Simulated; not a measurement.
# Ir: vibrational heat capacity

Iridium (Ir) in the cubic space group Fm3̄m; a = 3.831 Å. The phonons behind the curve were computed with PBEsol from force constants that density-functional perturbation theory gave on 4 × 4 × 4 wavevectors (a plane-wave cutoff of 420 eV and 24 × 24 × 24 k-points).

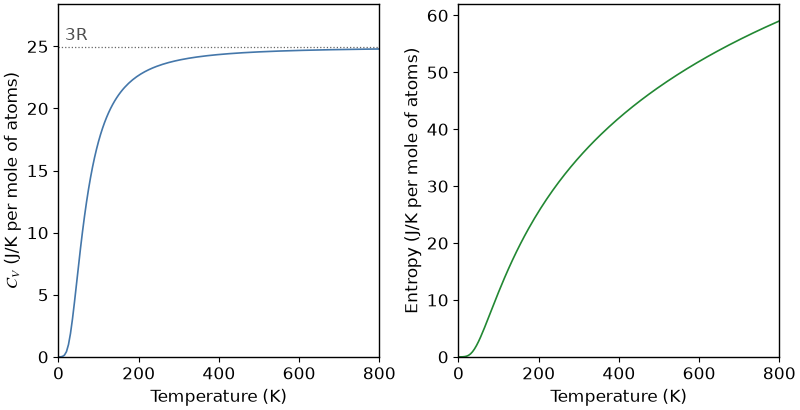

At 300 K the heat capacity is 23.9 J/K per mole of atoms, 96 % of the classical 3R = 24.9. Half of 3R is reached at 70 K and 90 % at 190 K. The highest phonon frequency is 201 cm⁻¹, which corresponds to 290 K: far below that temperature the stiffest modes are hardly excited. The vibrational entropy at 300 K is 35.0 J/K per mole of atoms. The calculation is harmonic and at constant volume, so a measured heat capacity at constant pressure lies somewhat higher at high temperature.

The run (DFPT phonons, PBEsol, Ir, 1 atom, k-mesh 24×24×24, cutoff 420 eV, q-mesh 4×4×4) took 4.4 min on 4 threads of Arm Neoverse V2, shared host.
